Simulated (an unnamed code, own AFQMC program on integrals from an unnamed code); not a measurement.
# AuSiH₃ (singlet): quantum Monte Carlo beside coupled cluster at distance Au1–Si2 = 5.048 Å, def2-SVP

Aim: compute AuSiH₃ (singlet) with auxiliary-field quantum Monte Carlo on the same integrals as coupled cluster, and set the energies side by side.

Computed with the unnamed code, Gaussian basis, and an in-house AFQMC program on its integrals; all values are calculated. Level: def2-SVP, frozen cores.

To be run: PBE (unrestricted); CCSD(T) on RHF; CCSDT(Q) on RHF; r2SCAN (unrestricted); PBE0 (unrestricted); B3LYP (unrestricted); wB97M-V (unrestricted); B2PLYP (unrestricted); Phaseless AFQMC, CISD trial on RHF; UHF; CCSD(T) on UHF; CCSDT(Q) on UHF; Phaseless AFQMC, CISD trial on UHF.

1 further run of the same task is left out (it didn't finish).

## Step 1: The geometry

The geometry derives from a PBE0/def2-TZVP stationary point (not a proven minimum). One bond is set to the value named and the two fragments are kept rigid. No spin-orbit coupling is included. Elements past krypton take def2 core potentials.

5 atoms, charge 0, spin multiplicity 1.

Atoms are counted from 1 here; the program's logs count them from 0.

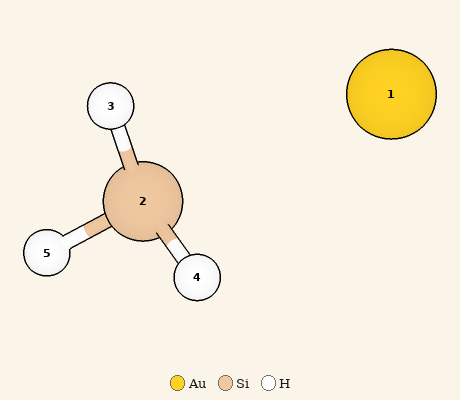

The geometry (gold amber, silicon light orange, hydrogen white); atoms are numbered from 1 in the order of the file.

## Step 2: PBE (unrestricted)

in.yaml reads:

```yaml
crystal:
  periodic: [false, false, false]
  atoms:
    - {symbol: Au, position_ang: [-4.340173, 0.027907, 0.024336]}
    - {symbol: Si, position_ang: [0.707643, -0.004550, -0.003968]}
    - {symbol: H, position_ang: [1.201877, -1.406676, -0.001676]}
    - {symbol: H, position_ang: [1.222147, 0.696043, 1.202135]}
    - {symbol: H, position_ang: [1.208505, 0.687275, -1.220825]}
basis:
  gaussian: {orbitals: def2-SVP}
magnetization: {spin_polarized: true, initial_magnetization: 0}
hamiltonian: {xc: {name: PBE}}
output: {orbitals: {seedname: orbitals}}
```

Launch:

```bash
$ dft run in.yaml --threads 1 --pin off --events-out ev --progress --plain --max-ram 5632MiB --backend cpu
```

Standard output:

```text
Functional definition: PBE
  name "PBE"
  cite "Perdew, Burke & Ernzerhof, Phys. Rev. Lett. 77, 3865 (1996) doi:10.1103/PhysRevLett.77.3865"
  parent pbe
  parameter kappa = 0.804
  parameter beta = 0.06672455060314922
  exchange = pbe_x(kappa = kappa, mu = beta*pi^2/3)
  correlation = pbe_c(beta = beta)
690 factors; their error is unknown
mean field evaluation 1: about -11605.4421 eV, gradient 2.3e1 eV
mean field evaluation 2: about -10830.6238 eV, gradient 2.0e2 eV
mean field evaluation 4: about -11607.5202 eV, gradient 1.2e1 eV
mean field evaluation 8: about -11606.8281 eV, gradient 1.2e1 eV
mean field evaluation 16: about -11611.2069 eV, gradient 6.1e-2 eV
mean field evaluation 32: about -11611.5080 eV, gradient 5.1e-2 eV
mean field evaluation 64: about -11607.5409 eV, gradient 1.2e1 eV
mean field evaluation 96: about -11611.5077 eV, gradient 2.5e-2 eV
mean field evaluation 128: about -11608.7092 eV, gradient 1.4e1 eV
mean field -11611.50772739 eV, -426.7150384190 hartree, gradient 1.5e-5 eV, S^2 0.901005; 9 other end points of the search recorded, 0 dependent functions left out
reference -11611.50777313 eV, -426.7150400997 hartree; 18, 18 occupied and 47, 47 virtual orbitals, 690 factors
Total energy: -11611.50777313 eV, -426.7150400997 hartree
```

It took 7.5 s on 1 thread of AMD EPYC 7R13 (Zen 3), shared host; peak memory 1.7 GiB.

From the report: ⟨S²⟩ of the determinant 0.901 (pure singlet: 0.00). The determinant is far from a pure spin state, so its energy mixes those of several spin states (harmless only where they are near-degenerate, as at dissociation).

## Step 3: CCSD(T) on RHF

Edit in.yaml of step 2 so:

```diff
@@ -10,4 +10,3 @@
   gaussian: {orbitals: def2-SVP}
-magnetization: {spin_polarized: true, initial_magnetization: 0}
-hamiltonian: {xc: {name: PBE}}
-output: {orbitals: {seedname: orbitals}}
+magnetization: {spin_polarized: false}
+correlation: {method: ccsd_t, electrons: outside_noble_gas, hamiltonian_folder: ham}
```

Launch:

```bash
$ dft run in.yaml --threads 1 --pin off --events-out ev --progress --plain --max-ram 16896MiB --backend cuda --devices 0, --max-vram 18GiB
```

Standard output, cut to the lines that bear on the results:

```text
Functional definition: HF
  name "HF"
  cite "Fock, Z. Phys. 61, 126 (1930) doi:10.1007/BF01340294"
  parent pbe
[...]
651 factors; integrals over basis functions are off by at most 9.8e-4 eV
[...]
mean field -11571.13216564 eV, -425.2312638921 hartree, gradient 2.1e-6 eV, S^2 0.000000; 6 other end points of the search recorded, 0 dependent functions left out; unrestricted orbitals would lower it
[...]
determinant -11571.13216564 eV, -425.2312638921 hartree, with singles and doubles -11582.70678137 eV, -425.6566231747 hartree
determinant -11569.89854117 eV, -425.1859290289 hartree, with singles and doubles -11581.90337161 eV, -425.6270984105 hartree
determinant -11568.95997967 eV, -425.1514375303 hartree, with singles and doubles -11578.18637794 eV, -425.4905014127 hartree
[...]
unrestricted determinant -11573.52663506 eV, -425.3192590204 hartree, S^2 0.9987
9 core orbitals not correlated: weight in the atoms' cores, before any rotation towards them, 1.000 or more for the frozen orbitals, at most 0.000 for the correlated occupied ones
reference -11571.13216564 eV, -425.2312638921 hartree; 9, 9 occupied and 47, 47 virtual orbitals, 651 factors
second order -10.69406060 eV of doubles, -0.00000000 eV of singles
cycle   1  -10.32613909 eV  change   -9.8e-1 eV  update   1.6e-1
[...]
cycle  16  -11.54677516 eV  change   -2.5e-6 eV  update   9.4e-7
perturbative correction -0.88574326 eV, -0.0325504644 hartree
WARN: these amplitudes may be one of several solutions (largest doubles amplitude 0.59, level shift 3.85 eV)
Total energy: -11583.56468405 eV, -425.6881505168 hartree
```

It took 8.5 s on 1 × NVIDIA H100 80GB HBM3 with 1 thread of AMD EPYC 7R13 (Zen 3), shared host; peak host memory 1.7 GiB.

From the report: correlation -12.4325 eV; T1 0.040; largest double amplitude 0.59. The report flags that the cluster equations may have other roots.

This run also writes the integrals to the folder ham.

## Step 4: CCSDT(Q) on RHF

Edit in.yaml of step 3 so:

```diff
@@ -11,2 +11,2 @@
 magnetization: {spin_polarized: false}
-correlation: {method: ccsd_t, electrons: outside_noble_gas, hamiltonian_folder: ham}
+correlation: {method: ccsdt_q, electrons: outside_noble_gas}
```

The command is unchanged.

Standard output, cut to the lines that bear on the results:

```text
Functional definition: HF
  name "HF"
  cite "Fock, Z. Phys. 61, 126 (1930) doi:10.1007/BF01340294"
  parent pbe
[...]
1096 factors; integrals over basis functions are off by at most 2.0e-7 eV
[...]
mean field -11571.13217046 eV, -425.2312640694 hartree, gradient 6.5e-6 eV, S^2 0.000000; 6 other end points of the search recorded, 0 dependent functions left out; unrestricted orbitals would lower it
[...]
determinant -11571.13217046 eV, -425.2312640694 hartree, with singles and doubles -11582.70681348 eV, -425.6566243547 hartree
determinant -11569.89856765 eV, -425.1859300023 hartree, with singles and doubles -11581.90340604 eV, -425.6270996758 hartree
determinant -11568.95997740 eV, -425.1514374468 hartree, with singles and doubles -11578.18637801 eV, -425.4905014151 hartree
[...]
unrestricted determinant -11573.52666180 eV, -425.3192600029 hartree, S^2 0.9987
9 core orbitals not correlated: weight in the atoms' cores, before any rotation towards them, 1.000 or more for the frozen orbitals, at most 0.000 for the correlated occupied ones
reference -11571.13217046 eV, -425.2312640694 hartree; 9, 9 occupied and 47, 47 virtual orbitals, 1096 factors
second order -10.69415082 eV of doubles, -0.00000000 eV of singles
cycle   1  -10.32616700 eV  change   -9.8e-1 eV  update   1.6e-1
[...]
cycle  23  -12.33664069 eV  change   -3.9e-7 eV  update   2.3e-7
perturbative correction -0.07826820 eV, -0.0028763034 hartree
WARN: these amplitudes may be one of several solutions (largest doubles amplitude 0.82, level shift 3.85 eV)
Total energy: -11583.54707936 eV, -425.6875035562 hartree
```

Run time: 10 s. Hardware: 1 × NVIDIA H100 80GB HBM3 with 1 thread of AMD EPYC 7R13 (Zen 3), shared host; peak host memory 1.7 GiB.

From the report: correlation -12.4149 eV; T1 0.039; largest double amplitude 0.82. The report flags that the cluster equations may have other roots.

## Step 5: r2SCAN (unrestricted)

Edit in.yaml of step 4 so:

```diff
@@ -10,3 +10,3 @@
   gaussian: {orbitals: def2-SVP}
-magnetization: {spin_polarized: false}
-correlation: {method: ccsdt_q, electrons: outside_noble_gas}
+magnetization: {spin_polarized: true, initial_magnetization: 0}
+hamiltonian: {xc: {name: r2SCAN}}
```

Launch:

```bash
$ dft run in.yaml --threads 1 --pin off --events-out ev --progress --plain --max-ram 5632MiB --backend cpu
```

Standard output, cut to the lines that bear on the results:

```text
Functional definition: r2SCAN
  name "r2SCAN"
  cite "Furness, Kaplan, Ning, Perdew & Sun, J. Phys. Chem. Lett. 11, 8208 (2020) doi:10.1021/acs.jpclett.0c02405"
  cite "Furness, Kaplan, Ning, Perdew & Sun, J. Phys. Chem. Lett. 11, 9248 (2020) doi:10.1021/acs.jpclett.0c03077"
  parent r2scan
[...]
690 factors; their error is unknown
[...]
mean field -11615.46768826 eV, -426.8605642967 hartree, gradient 2.5e-5 eV, S^2 0.969260; 9 other end points of the search recorded, 0 dependent functions left out
reference -11615.46770746 eV, -426.8605650024 hartree; 18, 18 occupied and 47, 47 virtual orbitals, 690 factors
Total energy: -11615.46770746 eV, -426.8605650024 hartree
```

Run time: 17 s. Hardware: 1 thread of AMD EPYC 7R13 (Zen 3), shared host; peak memory 1.7 GiB.

From the report: ⟨S²⟩ of the determinant 0.969 (pure singlet: 0.00). The determinant is far from a pure spin state, so its energy mixes those of several spin states (harmless only where they are near-degenerate, as at dissociation).

## Step 6: PBE0 (unrestricted)

Edit in.yaml of step 5 so:

```diff
@@ -11,2 +11,3 @@
 magnetization: {spin_polarized: true, initial_magnetization: 0}
-hamiltonian: {xc: {name: r2SCAN}}
+hamiltonian: {xc: {name: PBE0}}
+output: {orbitals: {seedname: orbitals}}
```

Same command.

Standard output, cut to the lines that bear on the results:

```text
Functional definition: PBE0
  name "PBE0"
  cite "Adamo & Barone, J. Chem. Phys. 110, 6158 (1999) doi:10.1063/1.478522"
  cite "Perdew, Burke & Ernzerhof, Phys. Rev. Lett. 77, 3865 (1996) doi:10.1103/PhysRevLett.77.3865"
  parent pbe
[...]
651 factors; integrals over basis functions are off by at most 9.8e-4 eV
[...]
mean field -11611.21414397 eV, -426.7042494271 hartree, gradient 3.1e-5 eV, S^2 0.980075; 6 other end points of the search recorded, 0 dependent functions left out
reference -11611.21417915 eV, -426.7042507200 hartree; 18, 18 occupied and 47, 47 virtual orbitals, 651 factors
Total energy: -11611.21417915 eV, -426.7042507200 hartree
```

Run time: 8 s. Hardware: 1 thread of AMD EPYC 7R13 (Zen 3), shared host; peak memory 1.7 GiB.

From the report: ⟨S²⟩ of the determinant 0.980 (pure singlet: 0.00). The determinant is far from a pure spin state, so its energy mixes those of several spin states (harmless only where they are near-degenerate, as at dissociation).

## Step 7: B3LYP (unrestricted)

Edit in.yaml of step 6 so:

```diff
@@ -11,3 +11,2 @@
 magnetization: {spin_polarized: true, initial_magnetization: 0}
-hamiltonian: {xc: {name: PBE0}}
-output: {orbitals: {seedname: orbitals}}
+hamiltonian: {xc: {name: B3LYP}}
```

Same command.

Standard output, cut to the lines that bear on the results:

```text
Functional definition: B3LYP
  name "B3LYP"
  cite "Stephens, Devlin, Chabalowski & Frisch, J. Phys. Chem. 98, 11623 (1994) doi:10.1021/j100096a001"
  cite "Becke, Phys. Rev. A 38, 3098 (1988) doi:10.1103/PhysRevA.38.3098"
  cite "Lee, Yang & Parr, Phys. Rev. B 37, 785 (1988) doi:10.1103/PhysRevB.37.785"
  cite "Vosko, Wilk & Nusair, Can. J. Phys. 58, 1200 (1980) doi:10.1139/p80-159"
[...]
651 factors; integrals over basis functions are off by at most 9.8e-4 eV
[...]
mean field -11616.93915229 eV, -426.9146396025 hartree, gradient 1.5e-5 eV, S^2 0.961688; 5 other end points of the search recorded, 0 dependent functions left out
reference -11616.93941871 eV, -426.9146493934 hartree; 18, 18 occupied and 47, 47 virtual orbitals, 651 factors
Total energy: -11616.93941871 eV, -426.9146493934 hartree
```

Run time: 7 s. Hardware: 1 thread of AMD EPYC 7R13 (Zen 3), shared host; peak memory 1.7 GiB.

From the report: ⟨S²⟩ of the determinant 0.962 (pure singlet: 0.00). The determinant is far from a pure spin state, so its energy mixes those of several spin states (harmless only where they are near-degenerate, as at dissociation).

## Step 8: wB97M-V (unrestricted)

Edit in.yaml of step 7 so:

```diff
@@ -11,2 +11,3 @@
 magnetization: {spin_polarized: true, initial_magnetization: 0}
-hamiltonian: {xc: {name: B3LYP}}
+hamiltonian: {xc: {name: wB97M-V}}
+output: {orbitals: {seedname: orbitals}}
```

The command is unchanged.

Standard output, cut to the lines that bear on the results:

```text
Functional definition: wB97M-V
  name "wB97M-V"
  cite "Mardirossian & Head-Gordon, J. Chem. Phys. 144, 214110 (2016) doi:10.1063/1.4952647"
  cite "Becke, J. Chem. Phys. 107, 8554 (1997) doi:10.1063/1.475007"
  cite "Vydrov & Van Voorhis, J. Chem. Phys. 133, 244103 (2010) doi:10.1063/1.3521275"
  # Of w^i u^j: cxij and so on, Table III.
[...]
  gx(w, u) = 1 - cx + cx01*u + cx10*w
  gss(w, u) = css00 + css04*u^4 + css10*w + css20*w^2 + css43*w^4*u^3
  gos(w, u) = cos00 + cos10*w + (cos20 + cos21*u)*w^2 + (cos60 + cos61*u)*w^6
[...]
      + integral(e_c_pw_mod_opposite_spin*gos(b97_w_opposite, b97_u_opposite)) + vv10(b, c)
651 factors; integrals over basis functions are off by at most 9.8e-4 eV
212 factors; integrals over basis functions are off by at most 1.8e-5 eV
[...]
mean field -11611.26906506 eV, -426.7062677402 hartree, gradient 2.3e-5 eV, S^2 0.985544; 7 other end points of the search recorded, 0 dependent functions left out
reference -11611.26911352 eV, -426.7062695211 hartree; 18, 18 occupied and 47, 47 virtual orbitals, 651 factors
Total energy: -11611.26911352 eV, -426.7062695211 hartree
```

It took 27 s on 1 thread of AMD EPYC 7R13 (Zen 3), shared host; peak memory 1.7 GiB.

From the report: ⟨S²⟩ of the determinant 0.986 (pure singlet: 0.00). The determinant is far from a pure spin state, so its energy mixes those of several spin states (harmless only where they are near-degenerate, as at dissociation).

## Step 9: B2PLYP (unrestricted)

Edit in.yaml of step 8 so:

```diff
@@ -11,3 +11,3 @@
 magnetization: {spin_polarized: true, initial_magnetization: 0}
-hamiltonian: {xc: {name: wB97M-V}}
-output: {orbitals: {seedname: orbitals}}
+hamiltonian: {xc: {name: B2PLYP}}
+correlation: {electrons: outside_noble_gas}
```

The command is unchanged.

Standard output, cut to the lines that bear on the results:

```text
Functional definition: B2PLYP
  name "B2PLYP"
  cite "Grimme, J. Chem. Phys. 124, 034108 (2006) doi:10.1063/1.2148954"
  cite "Becke, Phys. Rev. A 38, 3098 (1988) doi:10.1103/PhysRevA.38.3098"
  cite "Lee, Yang & Parr, Phys. Rev. B 37, 785 (1988) doi:10.1103/PhysRevB.37.785"
[...]
651 factors; integrals over basis functions are off by at most 9.8e-4 eV
[...]
mean field -11601.56437389 eV, -426.3496269177 hartree, gradient 6.0e-6 eV, S^2 0.989558; 5 other end points of the search recorded, 0 dependent functions left out
9 core orbitals not correlated: weight in the atoms' cores, before any rotation towards them, 1.000 or more for the frozen orbitals, at most 0.000 for the correlated occupied ones
reference -11601.56454230 eV, -426.3496331066 hartree; 9, 9 occupied and 47, 47 virtual orbitals, 651 factors
second order -11.31098687 eV of doubles, -0.00000000 eV of singles
Total energy: -11604.61850875 eV, -426.4618643038 hartree
```

Wall time 9 s (1 thread of AMD EPYC 7R13 (Zen 3), shared host); peak memory 1.7 GiB.

From the report: ⟨S²⟩ of the determinant 0.990 (pure singlet: 0.00). The determinant is far from a pure spin state, so its energy mixes those of several spin states (harmless only where they are near-degenerate, as at dissociation).

## Step 10: Phaseless AFQMC, CISD trial on RHF

It reads the integrals that the CCSD(T) run on this determinant wrote.

Launch:

```bash
$ afqmc ham --method phaseless --trial cisd --walkers 4000 --populations 20 --least-time 60 --time-step 0.005 --steps-per-block 50 --equilibration-blocks 40 --max-blocks 4000 --target-error 0.00051 --factor-cut 1e-05 --seed 1711 --release-times 0.24,0.6,1.2,1.8,2.6 --release-step 0.04 --release-every 4 --taylor-order 6
```

Standard output:

```text
orbitals 56  electrons 9 9  factors 426 of 651
reference energy -425.23126389 Eh
CCSD correlation -0.42433592 Eh in 14 cycles, weight of the determinant in the CISD state 0.6392
energy of the start -425.655598 Eh
 block  time / (1/Eh)  mean weight  energy / Eh
     1     0.250  1.0000  -425.643987
     2     0.500  0.9996  -425.647886
     3     0.750  1.0001  -425.651995
     4     1.000  0.9997  -425.655805
     5     1.250  1.0001  -425.658371
     6     1.500  0.9999  -425.659878
     7     1.750  0.9998  -425.661507
     8     2.000  1.0002  -425.663437
     9     2.250  0.9996  -425.664497
    10     2.500  1.0005  -425.665680
    11     2.750  1.0004  -425.666884
    13     3.250  0.9997  -425.667773
    15     3.750  1.0005  -425.670226
    17     4.250  0.9999  -425.671898
    19     4.750  1.0000  -425.671065
    21     5.250  0.9998  -425.674751
    23     5.750  1.0002  -425.675733
    25     6.250  1.0002  -425.675567
    27     6.750  1.0002  -425.677841
    29     7.250  0.9999  -425.675997
    31     7.750  1.0002  -425.674298
    33     8.250  1.0001  -425.675307
    35     8.750  1.0002  -425.674222
    37     9.250  1.0000  -425.677022
    39     9.750  1.0001  -425.675215
    41    10.250  1.0004  -425.678355
    43    10.750  1.0002  -425.679482
    45    11.250  0.9998  -425.676295
    47    11.750  1.0001  -425.679615
    49    12.250  0.9996  -425.677254
    51    12.750  1.0005  -425.679330
    53    13.250  1.0000  -425.678602
    55    13.750  1.0000  -425.679445
    57    14.250  0.9998  -425.679284
    59    14.750  1.0000  -425.680491
    61    15.250  0.9993  -425.684150
    63    15.750  1.0005  -425.684140
    65    16.250  1.0002  -425.683773
    67    16.750  0.9998  -425.678859
    69    17.250  1.0001  -425.680744
    71    17.750  1.0001  -425.680018
    73    18.250  0.9995  -425.679607
    75    18.750  1.0002  -425.679463
    77    19.250  0.9998  -425.678745
    79    19.750  1.0001  -425.679757
    81    20.250  0.9997  -425.675974
    83    20.750  0.9996  -425.676910
    85    21.250  0.9999  -425.681942
    87    21.750  1.0001  -425.681474
    89    22.250  0.9999  -425.678626
    91    22.750  0.9999  -425.678654
    93    23.250  1.0001  -425.677540
    95    23.750  1.0000  -425.678796
    97    24.250  1.0000  -425.679639
    99    24.750  1.0001  -425.682456
error from the spread of 20 populations
released: time / (1/Eh)  energy / Eh  error  mean overlap
  0.24  -425.679333  0.000549  0.9983
  0.60  -425.680169  0.000364  0.9934
  1.20  -425.681183  0.000777  0.9892
  1.80  -425.681751  0.000583  0.9915
  2.60  -425.680843  0.001079  0.9901
energy -425.679408 +/- 0.000502 Eh
```

Hardware: 1 × NVIDIA H100 80GB HBM3 with 2 threads of AMD EPYC 7R13 (Zen 3), shared host.

Energy -11583.3268 ± 0.0137 eV. Caveats: constraint bias not in the error; other roots.

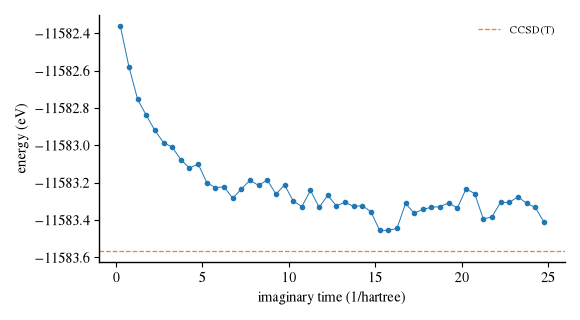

Block energies along the walk.

## Step 11: UHF

Edit in.yaml of step 9 so:

```diff
@@ -11,3 +11,3 @@
 magnetization: {spin_polarized: true, initial_magnetization: 0}
-hamiltonian: {xc: {name: B2PLYP}}
-correlation: {electrons: outside_noble_gas}
+hamiltonian: {xc: hf}
+output: {orbitals: {seedname: orbitals}}
```

Launch:

```bash
$ dft run in.yaml --threads 1 --pin off --events-out ev --progress --plain --max-ram 16896MiB --backend cuda --devices 0, --max-vram 18GiB
```

Standard output, cut to the lines that bear on the results:

```text
Functional definition: HF
  name "HF"
  cite "Fock, Z. Phys. 61, 126 (1930) doi:10.1007/BF01340294"
  parent pbe
[...]
651 factors; integrals over basis functions are off by at most 9.8e-4 eV
[...]
mean field -11573.52663506 eV, -425.3192590204 hartree, gradient 8.2e-6 eV, S^2 0.998687; 4 other end points of the search recorded, 0 dependent functions left out
reference -11573.52663506 eV, -425.3192590204 hartree; 18, 18 occupied and 47, 47 virtual orbitals, 651 factors
Total energy: -11573.52663506 eV, -425.3192590204 hartree
```

Run time: 3.3 s. Hardware: 1 × NVIDIA H100 80GB HBM3 with 1 thread of AMD EPYC 7R13 (Zen 3), shared host; peak host memory 1.7 GiB.

From the report: ⟨S²⟩ of the determinant 0.999 (pure singlet: 0.00). The determinant is far from a pure spin state, so its energy mixes those of several spin states (harmless only where they are near-degenerate, as at dissociation).

[end of part 1 of 2]
